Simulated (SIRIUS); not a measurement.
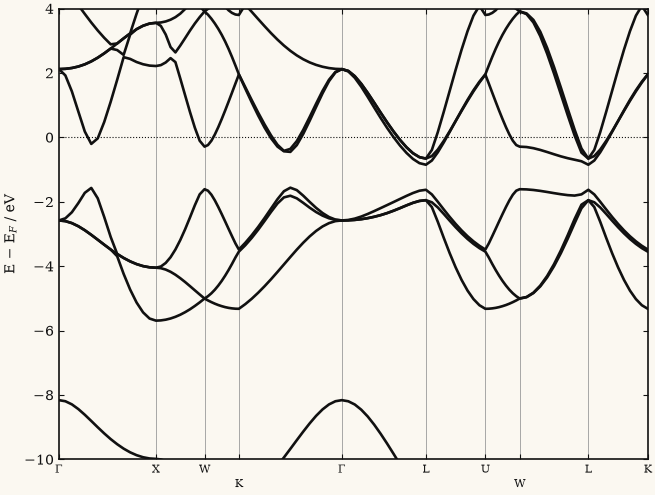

Band structure. Energies are counted from the Fermi level. The path runs straight from each named point to the next.

Which Bravais lattice do the labels of the path belong to?

A face-centred cubic lattice: the path Γ–X–W–K–Γ–L–U–W–L–K runs through the special points of its Brillouin zone.

Structure: rocksalt BiTe, space group Fm-3m (No. 225), 2 atoms in the primitive cell; cubic a = 6.470 Å.

Method: PBE, all-electron FP-LAPW, no spin polarisation, no spin-orbit coupling, 7×7×7 k mesh, Fermi-Dirac smearing of 0.05 eV (SIRIUS 7.12.0).

Metal, semiconductor or insulator?

A metal: bands cross the Fermi level along this path.

Which levels at K lie nearest to the Fermi level?

At K the nearest levels lie 3.48 eV below and 1.95 eV above the Fermi level.

Spin-orbit coupling is left out, which matters for Bi and Te. Bands are joined in order of energy, so crossings between the computed points show as kinks or gaps.

Time and hardware: the PBE band structure behind this (2 atoms in its input) needed 2.2 min (wall time) on one thread of Arm Neoverse V1. The host was shared with other jobs.
